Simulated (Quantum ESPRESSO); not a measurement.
# Electron bands of BaTe

BaTe (space group Fm3̄m, No. 225); a = 6.820 Å. The bands below were taken from a PBEsol calculation by Quantum ESPRESSO (a plane-wave cutoff of 544 eV and 8 × 8 × 8 k-points). Zero is the top of the valence band.

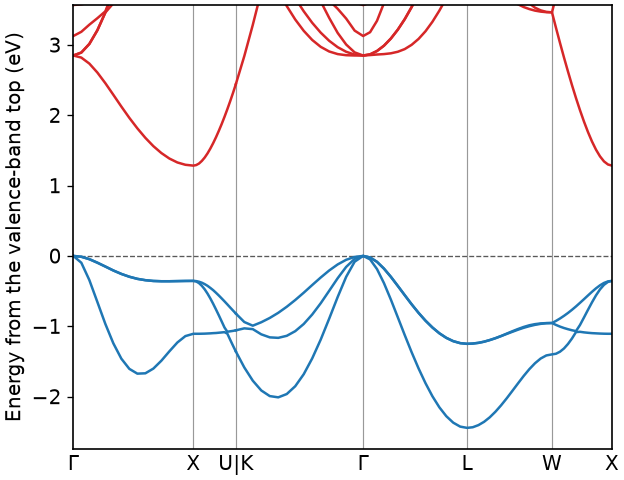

**Where on the path does the valence band peak?** At Γ.

**Where is the bottom of the conduction band?** At X.

**Is the gap on this path direct, and how large is it?** Indirect, 1.28 eV; the smallest vertical gap is 1.64 eV.

Gaps from PBEsol tend to fall short of measured ones, often by a third or more. No spin–orbit coupling is included, which for Te changes the bands noticeably.

Wall times in the study that this comes from, which may hold more runs than are used here (Quantum ESPRESSO's pw.x, PBEsol, BaTe, 2 atoms, cutoff 544.2 eV), all on 4 MPI ranks of Arm Neoverse V1, shared host:

| run | k-mesh | wall time |
| --- | --- | --- |
| SCF | 8×8×8 | 7.5 s |
| bands at fixed density | – | 19 s |

Each time is that of one step. Some steps read the files of earlier runs, which need not all be listed here.

[This study's Quantum ESPRESSO runs used version 7.5.]
